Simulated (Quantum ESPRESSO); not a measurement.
**Sc: band-structure run (part 1 of 2)**

Sc (P6₃/mmc, 2 atoms in the cell), computed with Kohn-Sham DFT of a periodic cell, PBEsol, GBRV 1.5 PBEsol, no spin polarisation (Quantum ESPRESSO 7.5).

The structure derives from an entry of the Crystallography Open Database.

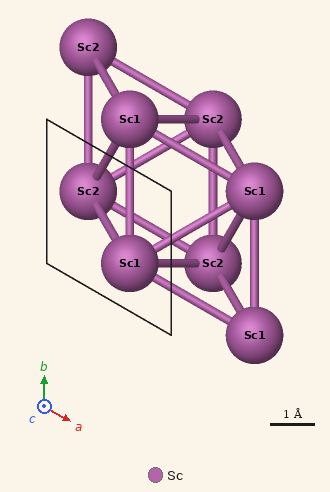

**Figure 1.** The input geometry (ball-and-stick view of the cell of the calculation, repeated 2 × 2 × 1, along the c axis; atoms are numbered from 1 in the order of the input). An atom can appear more than once, as a periodic image.

### Input file
```
&CONTROL
  calculation = 'scf'
  prefix = 'pwscf'
  outdir = './tmp'
  pseudo_dir = './pseudo'
  tprnfor = .true.
  tstress = .true.
  disk_io = 'low'
/
&SYSTEM
  ibrav = 0
  celldm(1) = 8
  nat = 2
  ntyp = 1
  ecutwfc = 45
  ecutrho = 360
  nbnd = 18
  occupations = 'smearing'
  smearing = 'fd'
  degauss = 0.00367493
/
&ELECTRONS
  conv_thr = 4d-10
  electron_maxstep = 120
  mixing_beta = 0.5
/
ATOMIC_SPECIES
Sc    44.9559 sc_pbesol_v1.uspp.F.UPF
CELL_PARAMETERS alat
  0.7816379682983   0.0000000000000   0.0000000000000
 -0.3908189841492   0.6769183371034   0.0000000000000
  0.0000000000000   0.0000000000000   1.2456365966236
ATOMIC_POSITIONS crystal
Sc     0.6666666667    0.3333333333    0.7500000000
Sc     0.3333333333    0.6666666667    0.2500000000
K_POINTS automatic
9 9 5 0 0 0
```

### File bands.in
```
&CONTROL
  calculation = 'bands'
  prefix = 'pwscf'
  outdir = './tmp'
  pseudo_dir = './pseudo'
  disk_io = 'low'
  verbosity = 'high'
/
&SYSTEM
  ibrav = 0
  celldm(1) = 8
  nat = 2
  ntyp = 1
  ecutwfc = 45
  ecutrho = 360
  nbnd = 18
  occupations = 'smearing'
  smearing = 'fd'
  degauss = 0.00367493
/
&ELECTRONS
  conv_thr = 1d-08
  electron_maxstep = 120
  mixing_beta = 0.5
  diago_full_acc = .true.
  startingwfc = 'random'
/
ATOMIC_SPECIES
Sc    44.9559 sc_pbesol_v1.uspp.F.UPF
CELL_PARAMETERS alat
  0.7816379682983   0.0000000000000   0.0000000000000
 -0.3908189841492   0.6769183371034   0.0000000000000
  0.0000000000000   0.0000000000000   1.2456365966236
ATOMIC_POSITIONS crystal
Sc     0.6666666667    0.3333333333    0.7500000000
Sc     0.3333333333    0.6666666667    0.2500000000
K_POINTS crystal
60
 0.0000000000  0.0000000000  0.0000000000 1
 0.0714285714  0.0000000000  0.0000000000 1
 0.1428571429  0.0000000000  0.0000000000 1
 0.2142857143  0.0000000000  0.0000000000 1
 0.2857142857  0.0000000000  0.0000000000 1
 0.3571428571  0.0000000000  0.0000000000 1
 0.4285714286  0.0000000000  0.0000000000 1
 0.5000000000  0.0000000000  0.0000000000 1
 0.4583333333  0.0833333333  0.0000000000 1
 0.4166666667  0.1666666667  0.0000000000 1
 0.3750000000  0.2500000000  0.0000000000 1
 0.3333333333  0.3333333333  0.0000000000 1
 0.2962962963  0.2962962963  0.0000000000 1
 0.2592592593  0.2592592593  0.0000000000 1
 0.2222222222  0.2222222222  0.0000000000 1
 0.1851851852  0.1851851852  0.0000000000 1
 0.1481481481  0.1481481481  0.0000000000 1
 0.1111111111  0.1111111111  0.0000000000 1
 0.0740740741  0.0740740741  0.0000000000 1
 0.0370370370  0.0370370370  0.0000000000 1
 0.0000000000  0.0000000000  0.0000000000 1
 0.0000000000  0.0000000000  0.1250000000 1
 0.0000000000  0.0000000000  0.2500000000 1
 0.0000000000  0.0000000000  0.3750000000 1
 0.0000000000  0.0000000000  0.5000000000 1
 0.0625000000  0.0000000000  0.5000000000 1
 0.1250000000  0.0000000000  0.5000000000 1
 0.1875000000  0.0000000000  0.5000000000 1
 0.2500000000  0.0000000000  0.5000000000 1
 0.3125000000  0.0000000000  0.5000000000 1
 0.3750000000  0.0000000000  0.5000000000 1
 0.4375000000  0.0000000000  0.5000000000 1
 0.5000000000  0.0000000000  0.5000000000 1
 0.4666666667  0.0666666667  0.5000000000 1
 0.4333333333  0.1333333333  0.5000000000 1
 0.4000000000  0.2000000000  0.5000000000 1
 0.3666666667  0.2666666667  0.5000000000 1
 0.3333333333  0.3333333333  0.5000000000 1
 0.3030303030  0.3030303030  0.5000000000 1
 0.2727272727  0.2727272727  0.5000000000 1
 0.2424242424  0.2424242424  0.5000000000 1
 0.2121212121  0.2121212121  0.5000000000 1
 0.1818181818  0.1818181818  0.5000000000 1
 0.1515151515  0.1515151515  0.5000000000 1
 0.1212121212  0.1212121212  0.5000000000 1
 0.0909090909  0.0909090909  0.5000000000 1
 0.0606060606  0.0606060606  0.5000000000 1
 0.0303030303  0.0303030303  0.5000000000 1
 0.0000000000  0.0000000000  0.5000000000 1
 0.5000000000  0.0000000000  0.5000000000 1
 0.5000000000  0.0000000000  0.4000000000 1
 0.5000000000  0.0000000000  0.3000000000 1
 0.5000000000  0.0000000000  0.2000000000 1
 0.5000000000  0.0000000000  0.1000000000 1
 0.5000000000  0.0000000000  0.0000000000 1
 0.3333333333  0.3333333333  0.0000000000 1
 0.3333333333  0.3333333333  0.1250000000 1
 0.3333333333  0.3333333333  0.2500000000 1
 0.3333333333  0.3333333333  0.3750000000 1
 0.3333333333  0.3333333333  0.5000000000 1
```

Run on 2 threads of Arm Neoverse V1, 24 GiB of memory available, shared host.

Run as:
```bash
OMP_NUM_THREADS=1 mpirun -n 2 pw.x -nk 2 -in pw.in > pw.out
OMP_NUM_THREADS=1 mpirun -n 2 pw.x -nk 2 -in bands.in > bands.out
```

### The program's output
```
This program is part of the open-source Quantum ESPRESSO suite
     for quantum simulation of materials; please cite
         "P. Giannozzi et al., J. Phys.:Condens. Matter 21 395502 (2009);
         "P. Giannozzi et al., J. Phys.:Condens. Matter 29 465901 (2017);
         "P. Giannozzi et al., J. Chem. Phys. 152 154105 (2020);
          URL
     in publications or presentations arising from this work. More details at

     Message from routine setup:
     using ibrav=0 with symmetry is DISCOURAGED, use correct ibrav instead

     K-points division:     npool     =       2
     Subspace diagonalization in iterative solution of the eigenvalue problem:
     a serial algorithm will be used

     G-vector sticks info
     --------------------
     sticks:   dense  smooth     PW     G-vecs:    dense   smooth      PW
     Sum         955     499    151                38959    13777    2333

     Using Slab Decomposition

     bravais-lattice index     =            0
     lattice parameter (alat)  =       8.0000  a.u.
     unit-cell volume          =     337.4452 (a.u.)^3
     number of atoms/cell      =            2
     number of atomic types    =            1
     number of electrons       =        22.00
     number of Kohn-Sham states=           18
     kinetic-energy cutoff     =      45.0000  Ry
     charge density cutoff     =     360.0000  Ry
     scf convergence threshold =      4.0E-10
     mixing beta               =       0.5000
     number of iterations used =            8  plain     mixing
     Exchange-correlation= SLA  PW   PSX  PSC
                           (   1   4  10   8   0   0   0)

     celldm(1)=   8.000000  celldm(2)=   0.000000  celldm(3)=   0.000000
     celldm(4)=   0.000000  celldm(5)=   0.000000  celldm(6)=   0.000000

     crystal axes: (cart. coord. in units of alat)
               a(1) = (   0.781638   0.000000   0.000000 )
               a(2) = (  -0.390819   0.676918   0.000000 )
               a(3) = (   0.000000   0.000000   1.245637 )

     reciprocal axes: (cart. coord. in units 2 pi/alat)
               b(1) = (  1.279365  0.738642 -0.000000 )
               b(2) = (  0.000000  1.477283  0.000000 )
               b(3) = (  0.000000 -0.000000  0.802802 )

     PseudoPot. # 1 for Sc read from file:
     sc_pbesol_v1.uspp.F.UPF
     Pseudo is Ultrasoft + core correction, Zval = 11.0
     Generated by new atomic code, or converted to UPF format
     Using radial grid of  849 points,  6 beta functions with:
                l(1) =   0
                l(2) =   0
                l(3) =   1
                l(4) =   1
                l(5) =   2
                l(6) =   2
     Q(r) pseudized with  6 coefficients,  rinner =    1.200   1.200   1.200
                                                       1.200   1.200

     atomic species   valence    mass     pseudopotential
     Sc               11.00    44.95590     Sc( 1.00)

     24 Sym. Ops., with inversion, found (12 have fractional translation)

   Cartesian axes

     site n.     atom                  positions (alat units)
         1        Sc     tau(   1) = (   0.3908190   0.2256394   0.9342274  )
         2        Sc     tau(   2) = (  -0.0000000   0.4512789   0.3114091  )

     number of k points=    36  Fermi-Dirac smearing, width (Ry)=  0.0037
                       cart. coord. in units 2pi/alat
        k(    1) = (   0.0000000   0.0000000   0.0000000), wk =   0.0049383
        k(    2) = (   0.0000000   0.0000000   0.1605605), wk =   0.0098765
        k(    3) = (   0.0000000   0.0000000   0.3211209), wk =   0.0098765
        k(    4) = (   0.0000000   0.1641426   0.0000000), wk =   0.0296296
        k(    5) = (   0.0000000   0.1641426   0.1605605), wk =   0.0592593
        k(    6) = (   0.0000000   0.1641426   0.3211209), wk =   0.0592593
        k(    7) = (   0.0000000   0.3282851   0.0000000), wk =   0.0296296
        k(    8) = (   0.0000000   0.3282851   0.1605605), wk =   0.0592593
        k(    9) = (   0.0000000   0.3282851   0.3211209), wk =   0.0592593
        k(   10) = (   0.0000000   0.4924277   0.0000000), wk =   0.0296296
        k(   11) = (   0.0000000   0.4924277   0.1605605), wk =   0.0592593
        k(   12) = (   0.0000000   0.4924277   0.3211209), wk =   0.0592593
        k(   13) = (   0.0000000   0.6565703   0.0000000), wk =   0.0296296
        k(   14) = (   0.0000000   0.6565703   0.1605605), wk =   0.0592593
        k(   15) = (   0.0000000   0.6565703   0.3211209), wk =   0.0592593
        k(   16) = (   0.1421516   0.2462138   0.0000000), wk =   0.0296296
        k(   17) = (   0.1421516   0.2462138   0.1605605), wk =   0.0592593
        k(   18) = (   0.1421516   0.2462138   0.3211209), wk =   0.0592593
        k(   19) = (   0.1421516   0.4103564   0.0000000), wk =   0.0592593
        k(   20) = (   0.1421516   0.4103564   0.1605605), wk =   0.1185185
        k(   21) = (   0.1421516   0.4103564   0.3211209), wk =   0.1185185
        k(   22) = (   0.1421516   0.5744990   0.0000000), wk =   0.0592593
        k(   23) = (   0.1421516   0.5744990   0.1605605), wk =   0.1185185
        k(   24) = (   0.1421516   0.5744990   0.3211209), wk =   0.1185185
        k(   25) = (   0.1421516   0.7386415   0.0000000), wk =   0.0296296
        k(   26) = (   0.1421516   0.7386415   0.1605605), wk =   0.0592593
        k(   27) = (   0.1421516   0.7386415   0.3211209), wk =   0.0592593
        k(   28) = (   0.2843033   0.4924277   0.0000000), wk =   0.0296296
        k(   29) = (   0.2843033   0.4924277   0.1605605), wk =   0.0592593
        k(   30) = (   0.2843033   0.4924277   0.3211209), wk =   0.0592593
        k(   31) = (   0.2843033   0.6565703   0.0000000), wk =   0.0592593
        k(   32) = (   0.2843033   0.6565703   0.1605605), wk =   0.1185185
        k(   33) = (   0.2843033   0.6565703   0.3211209), wk =   0.1185185
        k(   34) = (   0.4264549   0.7386415   0.0000000), wk =   0.0098765
        k(   35) = (   0.4264549   0.7386415   0.1605605), wk =   0.0197531
        k(   36) = (   0.4264549   0.7386415   0.3211209), wk =   0.0197531

     Dense  grid:    38959 G-vectors     FFT dimensions: (  40,  40,  64)

     Smooth grid:    13777 G-vectors     FFT dimensions: (  27,  27,  48)

     Check: negative core charge=   -0.000002

     Initial potential from superposition of free atoms

     starting charge      21.9955, renormalised to      22.0000
     Starting wfcs are   26 randomized atomic wfcs

     Self-consistent Calculation

     iteration #  1     ecut=    45.00 Ry     beta= 0.50
     Davidson diagonalization with overlap
     ethr =  1.00E-02,  avg # of iterations =  2.0

     Threshold (ethr) on eigenvalues was too large:
     Diagonalizing with lowered threshold

     Davidson diagonalization with overlap
     ethr =  8.87E-05,  avg # of iterations =  3.3

     total energy              =    -188.48006744 Ry
     estimated scf accuracy    <       0.02622510 Ry

     iteration #  2     ecut=    45.00 Ry     beta= 0.50
     Davidson diagonalization with overlap
     ethr =  1.19E-04,  avg # of iterations =  3.0

     total energy              =    -188.48495057 Ry
     estimated scf accuracy    <       0.00098537 Ry

     iteration #  3     ecut=    45.00 Ry     beta= 0.50
     Davidson diagonalization with overlap
     ethr =  4.48E-06,  avg # of iterations =  3.8

     total energy              =    -188.48519011 Ry
     estimated scf accuracy    <       0.00020763 Ry

     iteration #  4     ecut=    45.00 Ry     beta= 0.50
     Davidson diagonalization with overlap
     ethr =  9.44E-07,  avg # of iterations =  2.1

     total energy              =    -188.48520903 Ry
     estimated scf accuracy    <       0.00002317 Ry

     iteration #  5     ecut=    45.00 Ry     beta= 0.50
     Davidson diagonalization with overlap
     ethr =  1.05E-07,  avg # of iterations =  2.5

     total energy              =    -188.48521417 Ry
     estimated scf accuracy    <       0.00000031 Ry

     iteration #  6     ecut=    45.00 Ry     beta= 0.50
     Davidson diagonalization with overlap
     ethr =  1.39E-09,  avg # of iterations =  4.2

     total energy              =    -188.48521408 Ry
     estimated scf accuracy    <       0.00000043 Ry

     iteration #  7     ecut=    45.00 Ry     beta= 0.50
     Davidson diagonalization with overlap
     ethr =  1.39E-09,  avg # of iterations =  3.6

     total energy              =    -188.48521419 Ry
     estimated scf accuracy    <          8.1E-09 Ry

     iteration #  8     ecut=    45.00 Ry     beta= 0.50
     Davidson diagonalization with overlap
     ethr =  3.70E-11,  avg # of iterations =  2.8

     total energy              =    -188.48521419 Ry
     estimated scf accuracy    <          1.7E-09 Ry

     iteration #  9     ecut=    45.00 Ry     beta= 0.50
     Davidson diagonalization with overlap
     ethr =  7.54E-12,  avg # of iterations =  3.8
```

The PBEsol band structure behind this (2 atoms in its input) took 34 s (wall time) on 2 MPI ranks of Arm Neoverse V1. The machine was shared with other jobs.
